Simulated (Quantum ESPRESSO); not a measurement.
# Bands by layer and vacuum level of the (100) face of bcc Ba (6-atom slab), part 2 of 7

Wanted: the bands by layer, the work function or ionisation potential, and valence spectra of the (100) face of bcc Ba (6-atom slab). Spin–orbit coupling is left out of the bands unless a step names it.

Quantum ESPRESSO 7.5; DFT, PBEsol, plane waves, ultrasoft GBRV pseudopotentials, scalar-relativistic.

So far. Step 2 (The crystal that the slab is cut from): The run ends at a pressure of -0.59 GPa.

## (3) Relaxation

System of this step: Ba. The cell holds 6 atoms: 6 Ba. Cell: a = 5.013 Å, b = 5.013 Å, c = 28.532 Å, α = 90.0°, β = 90.0°, γ = 90.0°. It derives from Ba. How the cell was made: stoichiometric; both faces alike. Regions: L1, 1 atom (1 Ba); L2, 1 atom (1 Ba); L3, 1 atom (1 Ba); mid, 1 atom (1 Ba); rest, 2 atoms (2 Ba). Vacuum lies along c.

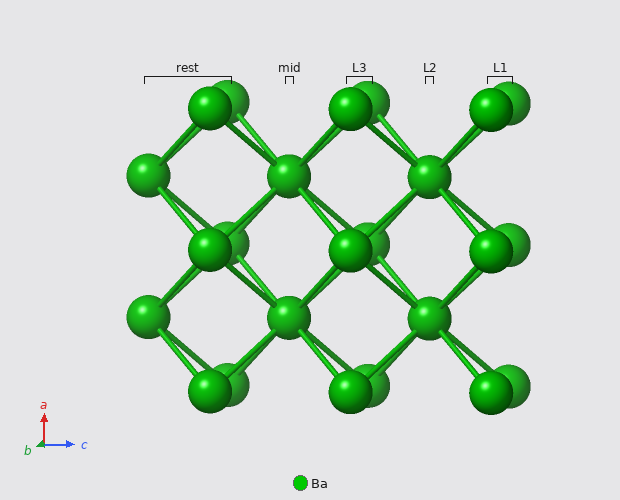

The cell of this step (barium green). 2×1×1 cells are drawn. Some periodic images of atoms are drawn too.

Levels and vacuum steps follow bond lengths, so the atoms are relaxed first. 2 atoms are held to stand for the bulk.

Contents of relax.in:

```
&control
  calculation = 'relax'
  prefix = 'pes'
  outdir = './tmp'
  pseudo_dir = './pp'
  tprnfor = .true.
  nstep = 45
  forc_conv_thr = 0.00117
/
&system
  ibrav = 0
  nat = 6
  ntyp = 1
  ecutwfc = 40.0
  ecutrho = 200.0
  occupations = 'smearing'
  nbnd = 38
  smearing = 'fd'
  degauss = 0.00367
/
&electrons
  conv_thr = 3.6e-08
  mixing_beta = 0.3
  electron_maxstep = 120
  mixing_mode = 'local-TF'
/
&ions
/
ATOMIC_SPECIES
Ba 137.3270 ba_pbesol_v1.uspp.F.UPF
CELL_PARAMETERS angstrom
 5.013000000 0.000000000 0.000000000
 0.000000000 5.013000000 0.000000000
 0.000000000 0.000000000 28.532500000
ATOMIC_POSITIONS crystal
Ba 1.000000000 1.000000000 0.719617979
Ba 0.500000000 0.500000000 0.631770788
Ba 1.000000000 1.000000000 0.543923596 0 0 0
Ba 0.500000000 0.500000000 0.456076404 0 0 0
Ba 1.000000000 1.000000000 0.368229212
Ba 0.500000000 0.500000000 0.280382021
K_POINTS automatic
6 6 1 0 0 0
```

On the command line:

```bash
OMP_NUM_THREADS=1 mpirun -n 4 pw.x -nk 4 -in relax.in > relax.out
```

The log of the run:

```text
[banner, memory and clock lines left out]
Program PWSCF v.7.5 starts

          URL

     Message from routine setup:
     using ibrav=0 with symmetry is DISCOURAGED, use correct ibrav instead

     G-vector sticks info

     bravais-lattice index     =            0
     lattice parameter (alat)  =       9.4732  a.u.
     unit-cell volume          =    4838.7350 (a.u.)^3
     number of atoms/cell      =            6
     number of atomic types    =            1
     number of electrons       =        60.00
     number of Kohn-Sham states=           38
     kinetic-energy cutoff     =      40.0000  Ry
     charge density cutoff     =     200.0000  Ry
     scf convergence threshold =      3.6E-08
     mixing beta               =       0.3000
     number of iterations used =            8  local-TF  mixing
     energy convergence thresh.=      1.0E-04
     force convergence thresh. =      1.2E-03
     Exchange-correlation= SLA  PW   PSX  PSC
                           (   1   4  10   8   0   0   0)
     nstep                     =           45

     celldm(1)=   9.473197  celldm(2)=   0.000000  celldm(3)=   0.000000
     celldm(4)=   0.000000  celldm(5)=   0.000000  celldm(6)=   0.000000

     crystal axes: (cart. coord. in units of alat)
               a(1) = (   1.000000   0.000000   0.000000 )
               a(2) = (   0.000000   1.000000   0.000000 )
               a(3) = (   0.000000   0.000000   5.691702 )

     reciprocal axes: (cart. coord. in units 2 pi/alat)
               b(1) = (  1.000000  0.000000  0.000000 )
               b(2) = (  0.000000  1.000000  0.000000 )
               b(3) = (  0.000000  0.000000  0.175694 )

     PseudoPot. # 1 for Ba read from file:
     ./pp/ba_pbesol_v1.uspp.F.UPF
     Pseudo is Ultrasoft + core correction, Zval = 10.0
     Generated by new atomic code, or converted to UPF format
     Using radial grid of  907 points,  7 beta functions with:
                l(1) =   0
                l(2) =   0
                l(3) =   1
                l(4) =   1
                l(5) =   2
                l(6) =   2
                l(7) =   3
     Q(r) pseudized with  6 coefficients,  rinner =    1.700   1.700   1.700
                                                       1.700   1.700   1.700
                                                       1.700

     atomic species   valence    mass     pseudopotential
     Ba               10.00   137.32700     Ba( 1.00)

     16 Sym. Ops., with inversion, found ( 8 have fractional translation)

   Cartesian axes

     site n.     atom                  positions (alat units)
         1        Ba     tau(   1) = (   1.0000000   1.0000000   4.0958508  )
         2        Ba     tau(   2) = (   0.5000000   0.5000000   3.5958508  )
         3        Ba     tau(   3) = (   1.0000000   1.0000000   3.0958508  )
         4        Ba     tau(   4) = (   0.5000000   0.5000000   2.5958508  )
         5        Ba     tau(   5) = (   1.0000000   1.0000000   2.0958508  )
         6        Ba     tau(   6) = (   0.5000000   0.5000000   1.5958508  )

     number of k points=    10  Fermi-Dirac smearing, width (Ry)=  0.0037
                       cart. coord. in units 2pi/alat
        k(    1) = (   0.0000000   0.0000000   0.0000000), wk =   0.0555556
        k(    2) = (   0.0000000   0.1666667   0.0000000), wk =   0.2222222
        k(    3) = (   0.0000000   0.3333333   0.0000000), wk =   0.2222222
        k(    4) = (   0.0000000  -0.5000000   0.0000000), wk =   0.1111111
        k(    5) = (   0.1666667   0.1666667   0.0000000), wk =   0.2222222
        k(    6) = (   0.1666667   0.3333333   0.0000000), wk =   0.4444444
        k(    7) = (   0.1666667  -0.5000000   0.0000000), wk =   0.2222222
        k(    8) = (   0.3333333   0.3333333   0.0000000), wk =   0.2222222
        k(    9) = (   0.3333333  -0.5000000   0.0000000), wk =   0.2222222
        k(   10) = (  -0.5000000  -0.5000000   0.0000000), wk =   0.0555556

     Dense  grid:   231307 G-vectors     FFT dimensions: (  48,  48, 243)

     Smooth grid:   165153 G-vectors     FFT dimensions: (  40,  40, 225)

     Initial potential from superposition of free atoms

     starting charge      59.9171, renormalised to      60.0000

     negative rho (up, down):  5.757E-01 0.000E+00
     Starting wfcs are   78 randomized atomic wfcs

     per-process dynamical memory:   195.6 Mb

     Self-consistent Calculation

     iteration #  1     ecut=    40.00 Ry     beta= 0.30
     Davidson diagonalization with overlap
     ethr =  1.00E-02,  avg # of iterations =  2.0

     negative rho (up, down):  5.652E-01 0.000E+00

     total energy              =    -421.00093811 Ry
     estimated scf accuracy    <       1.10746566 Ry

     iteration #  2     ecut=    40.00 Ry     beta= 0.30
     Davidson diagonalization with overlap
     ethr =  1.85E-03,  avg # of iterations =  1.0

     negative rho (up, down):  5.209E-01 0.000E+00

     total energy              =    -420.90060715 Ry
     estimated scf accuracy    <       0.81620862 Ry

     iteration #  3     ecut=    40.00 Ry     beta= 0.30
     Davidson diagonalization with overlap
     ethr =  1.36E-03,  avg # of iterations =  2.1

     negative rho (up, down):  5.377E-01 0.000E+00

     total energy              =    -420.94424976 Ry
     estimated scf accuracy    <       0.08624816 Ry

     iteration #  4     ecut=    40.00 Ry     beta= 0.30
     Davidson diagonalization with overlap
     ethr =  1.44E-04,  avg # of iterations =  6.7

     negative rho (up, down):  5.434E-01 0.000E+00

     total energy              =    -420.94650190 Ry
     estimated scf accuracy    <       0.04179013 Ry

     iteration #  5     ecut=    40.00 Ry     beta= 0.30
     Davidson diagonalization with overlap
     ethr =  6.97E-05,  avg # of iterations =  4.5

     negative rho (up, down):  5.320E-01 0.000E+00

     total energy              =    -420.94164129 Ry
     estimated scf accuracy    <       0.03887810 Ry

     iteration #  6     ecut=    40.00 Ry     beta= 0.30
     Davidson diagonalization with overlap
     ethr =  6.48E-05,  avg # of iterations =  5.5

     negative rho (up, down):  5.482E-01 0.000E+00

     total energy              =    -420.93500570 Ry
     estimated scf accuracy    <       0.06087329 Ry

     iteration #  7     ecut=    40.00 Ry     beta= 0.30
     Davidson diagonalization with overlap
     ethr =  6.48E-05,  avg # of iterations =  5.0

     negative rho (up, down):  5.473E-01 0.000E+00

     total energy              =    -420.95151419 Ry
     estimated scf accuracy    <       0.11993903 Ry

[...]
k =-0.5000-0.5000 0.0000 ( 20612 PWs)   bands (ev):

[...]
the Fermi energy is     2.0281 ev

!    total energy              =    -420.94525734 Ry
[...]
smearing contrib. (-TS)   =      -0.00502514 Ry
     internal energy E=F+TS    =    -420.94023220 Ry

     The total energy is F=E-TS. E is the sum of the following terms:
     one-electron contribution =   -1145.02133896 Ry
     hartree contribution      =     576.59644972 Ry
     xc contribution           =    -164.66920932 Ry
     ewald contribution        =     312.15386635 Ry

     convergence has been achieved in  11 iterations

[...]
Forces acting on atoms (cartesian axes, Ry/au):

[...]
atom    5 type  1   force =     0.00000000    0.00000000   -0.00080884
     atom    6 type  1   force =     0.00000000    0.00000000    0.00365389

     Total force =     0.005292     Total SCF correction =     0.000056
     Energy error            =      3.0E-04 Ry
     Gradient error          =      3.7E-03 Ry/Bohr

     number of scf cycles    =  10
     number of bfgs steps    =   9

     energy             old  =    -420.9449611312 Ry
     energy             new  =    -420.9452573378 Ry

     CASE: energy            _new < energy            _old

     new trust radius        =       0.0461378093 bohr
     new conv_thr            =       0.0000000011 Ry

ATOMIC_POSITIONS (crystal)
Ba               1.0000000000        1.0000000000        0.7171921498
Ba               0.5000000000        0.5000000000        0.6258527535
Ba               1.0000000000        1.0000000000        0.5439235960    0   0   0
Ba               0.5000000000        0.5000000000        0.4560764040    0   0   0
Ba               1.0000000000        1.0000000000        0.3741472465
Ba               0.5000000000        0.5000000000        0.2828078502

     XML data file
     NEW-OLD atomic charge density approx. for the potential

[...]
per-process dynamical memory:   226.5 Mb

     Self-consistent Calculation

[...]
total energy              =    -420.94527715 Ry
[...]
iteration #  3     ecut=    40.00 Ry     beta= 0.30
     Davidson diagonalization with overlap
     ethr =  1.56E-06,  avg # of iterations =  1.6

[...]
total energy              =    -420.94531971 Ry
     estimated scf accuracy    <       0.00002241 Ry

     iteration #  4     ecut=    40.00 Ry     beta= 0.30
     Davidson diagonalization with overlap
     ethr =  3.73E-08,  avg # of iterations =  4.4

     negative rho (up, down):  5.381E-01 0.000E+00

     total energy              =    -420.94532542 Ry
     estimated scf accuracy    <       0.00000846 Ry

     iteration #  5     ecut=    40.00 Ry     beta= 0.30
     Davidson diagonalization with overlap
     ethr =  1.41E-08,  avg # of iterations =  2.3

     negative rho (up, down):  5.380E-01 0.000E+00

     total energy              =    -420.94532580 Ry
     estimated scf accuracy    <       0.00000055 Ry

     iteration #  6     ecut=    40.00 Ry     beta= 0.30
     Davidson diagonalization with overlap
     ethr =  9.16E-10,  avg # of iterations =  5.2

     negative rho (up, down):  5.380E-01 0.000E+00

     total energy              =    -420.94532590 Ry
     estimated scf accuracy    <       0.00000201 Ry

     iteration #  7     ecut=    40.00 Ry     beta= 0.30
     Davidson diagonalization with overlap
     ethr =  9.16E-10,  avg # of iterations =  2.4

     negative rho (up, down):  5.380E-01 0.000E+00

     total energy              =    -420.94532595 Ry
     estimated scf accuracy    <       0.00000035 Ry

     iteration #  8     ecut=    40.00 Ry     beta= 0.30
     Davidson diagonalization with overlap
     ethr =  5.76E-10,  avg # of iterations =  1.3

     negative rho (up, down):  5.380E-01 0.000E+00

     total energy              =    -420.94532595 Ry
     estimated scf accuracy    <       0.00000003 Ry

     iteration #  9     ecut=    40.00 Ry     beta= 0.30
     Davidson diagonalization with overlap
     ethr =  4.70E-11,  avg # of iterations =  4.2

     negative rho (up, down):  5.380E-01 0.000E+00

     total energy              =    -420.94532594 Ry
     estimated scf accuracy    <          2.3E-09 Ry

     iteration # 10     ecut=    40.00 Ry     beta= 0.30
     Davidson diagonalization with overlap
     ethr =  3.77E-12,  avg # of iterations =  4.3

     negative rho (up, down):  5.380E-01 0.000E+00

     End of self-consistent calculation

          k = 0.0000 0.0000 0.0000 ( 20745 PWs)   bands (ev):

[...]
k = 0.0000 0.1667 0.0000 ( 20713 PWs)   bands (ev):

[...]
k = 0.0000 0.3333 0.0000 ( 20665 PWs)   bands (ev):

[...]
2.5672   2.7352   2.8890   2.9296   2.9539   3.0694

          k = 0.0000-0.5000 0.0000 ( 20592 PWs)   bands (ev):

[...]
2.7349   2.7349   2.7728   2.7728   3.0120   3.0120

          k = 0.1667 0.1667 0.0000 ( 20719 PWs)   bands (ev):

[...]
2.3708   2.6710   2.7515   2.7795   3.0678   3.1972

          k = 0.1667 0.3333 0.0000 ( 20646 PWs)   bands (ev):

[...]
2.5188   2.6107   2.7008   2.7761   2.7964   2.8997

          k = 0.1667-0.5000 0.0000 ( 20646 PWs)   bands (ev):

[...]
2.5967   2.5967   2.6512   2.6512   2.9729   2.9729

          k = 0.3333 0.3333 0.0000 ( 20654 PWs)   bands (ev):

[...]
2.4069   2.4603   2.6101   2.6209   2.6314   2.7481

          k = 0.3333-0.5000 0.0000 ( 20642 PWs)   bands (ev):

   -27.5373 -27.5373 -26.7349 -26.7349 -26.7304 -26.7304 -12.6945 -12.6945
   -12.6806 -12.6806 -12.6571 -12.6571 -12.1315 -12.1315 -12.0464 -12.0464
   -11.9160 -11.9160 -11.8859 -11.8859 -11.7841 -11.7841 -11.7330 -11.7330
     1.3213   1.3213   1.7412   1.7412   2.1035   2.1035   2.2638   2.2638
     2.5174   2.5174   2.6962   2.6962   2.8189   2.8189

          k =-0.5000-0.5000 0.0000 ( 20612 PWs)   bands (ev):

   -27.5366 -27.5366 -26.7342 -26.7342 -26.7296 -26.7296 -12.6886 -12.6886
   -12.6791 -12.6791 -12.6789 -12.6789 -12.1533 -12.1533 -12.0232 -12.0232
   -11.9406 -11.9406 -11.8720 -11.8720 -11.8215 -11.8215 -11.7203 -11.7203
     1.2792   1.2792   1.7489   1.7489   2.3030   2.3030   2.4078   2.4078
     2.4521   2.4521   2.7280   2.7280   2.7380   2.7380

     the Fermi energy is     2.0272 ev

!    total energy              =    -420.94532594 Ry
     estimated scf accuracy    <          2.2E-10 Ry
     smearing contrib. (-TS)   =      -0.00502670 Ry
     internal energy E=F+TS    =    -420.94029924 Ry

     The total energy is F=E-TS. E is the sum of the following terms:
     one-electron contribution =   -1151.92595518 Ry
     hartree contribution      =     580.05592629 Ry
     xc contribution           =    -164.67349567 Ry
     ewald contribution        =     315.60322532 Ry

     convergence has been achieved in  10 iterations

     negative rho (up, down):  5.380E-01 0.000E+00

     Forces acting on atoms (cartesian axes, Ry/au):

     atom    1 type  1   force =     0.00000000    0.00000000   -0.00394205
     atom    2 type  1   force =     0.00000000    0.00000000    0.00172568
     atom    3 type  1   force =     0.00000000    0.00000000   -0.00018493
     atom    4 type  1   force =     0.00000000    0.00000000    0.00018493
     atom    5 type  1   force =     0.00000000    0.00000000   -0.00172568
     atom    6 type  1   force =     0.00000000    0.00000000    0.00394205

     Total force =     0.006086     Total SCF correction =     0.000015
     Energy error            =      6.9E-05 Ry
     Gradient error          =      3.9E-03 Ry/Bohr

     number of scf cycles    =  11
     number of bfgs steps    =  10

     energy             old  =    -420.9452573378 Ry
     energy             new  =    -420.9453259367 Ry

     CASE: energy            _new < e
```

Elapsed: 25 min, on 4 MPI ranks of Arm Neoverse V1, shared host.

Step by step:

```csv
step,energy less that of the first step (eV),largest force (eV/Å)
1,0.0000,0.1272
2,-0.0007,0.1242
3,-0.0015,0.1212
4,-0.0026,0.1164
5,-0.0043,0.1096
6,-0.0066,0.0996
7,-0.0098,0.0846
8,-0.0140,0.0631
9,-0.0188,0.0756
10,-0.0228,0.0939
11,-0.0238,0.1014
12,-0.0246,0.1029
13,-0.0260,0.1021
14,-0.0282,0.0974
15,-0.0316,0.0871
16,-0.0363,0.0690
17,-0.0412,0.0485
18,-0.0425,0.0447
```

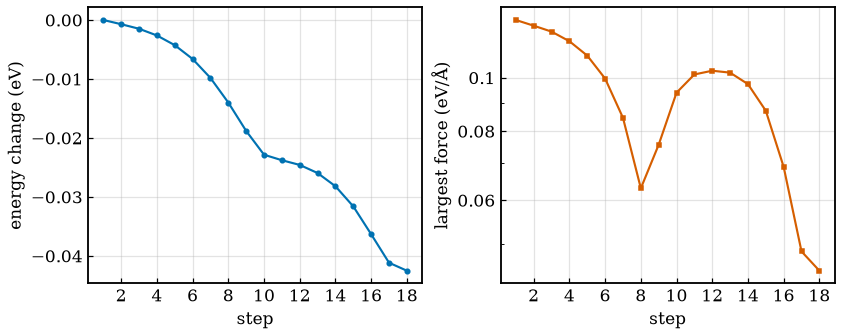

Energy and largest force along the relaxation.

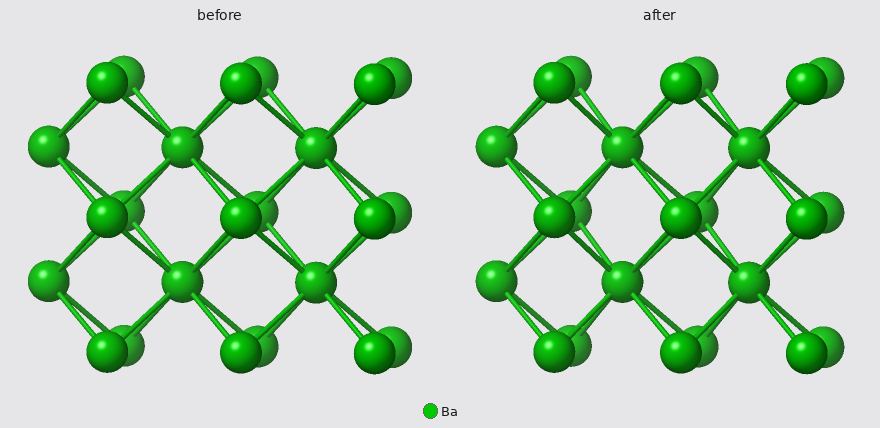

The structure before and after the relaxation, drawn at the same scale.

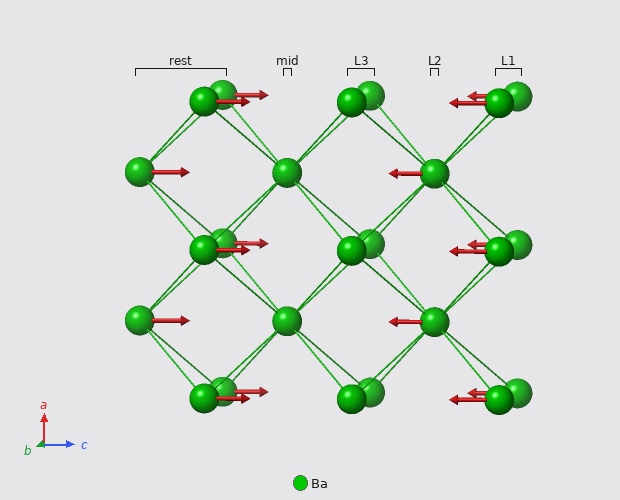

Displacements in the relaxation, exaggerated; the longest in the cell stands for 0.30 Å. 2×1×1 cells are drawn. Some periodic images of atoms are drawn too.

The atoms that moved most (Å):

```
atom     dx     dy      dz  length
 Ba1  0.000  0.000  -0.296   0.296
 Ba6  0.000  0.000   0.296   0.296
 Ba5  0.000  0.000   0.264   0.264
 Ba2  0.000  0.000  -0.264   0.264
```

The relaxed structure:

```xyz
6
Lattice="5.0130 0.0000 0.0000 0.0000 5.0130 0.0000 0.0000 0.0000 28.5325" Properties=species:S:1:pos:R:3
Ba    5.0130    5.0130   20.2367
Ba    2.5065    2.5065   17.7620
Ba    5.0130    5.0130   15.5195
Ba    2.5065    2.5065   13.0130
Ba    5.0130    5.0130   10.7705
Ba    2.5065    2.5065    8.2958
```

Numbers from this step:

```
free energy  : -5727.2717 eV
Fermi energy : 1.996 eV
```

The relaxation ends 7.1 meV an atom lower, with a reported largest force of 0.045 eV/Å.

[end of part 2 of 7]

[Logs are printed without paths, hosts, clocks, repeated set-up lines and the standing remarks that a program may print on its own settings, such as how far it seeks lower states.]

[Hosts, paths, dates, database ids (printed as entryN), source tags and the programs' standing remarks are cut or masked in the printed files.]

[Maps of the electrostatic potential energy from the unnamed code leave out the sawtooth potential of an applied field or a dipole correction, so their vacuum need not be flat; work functions include it.]
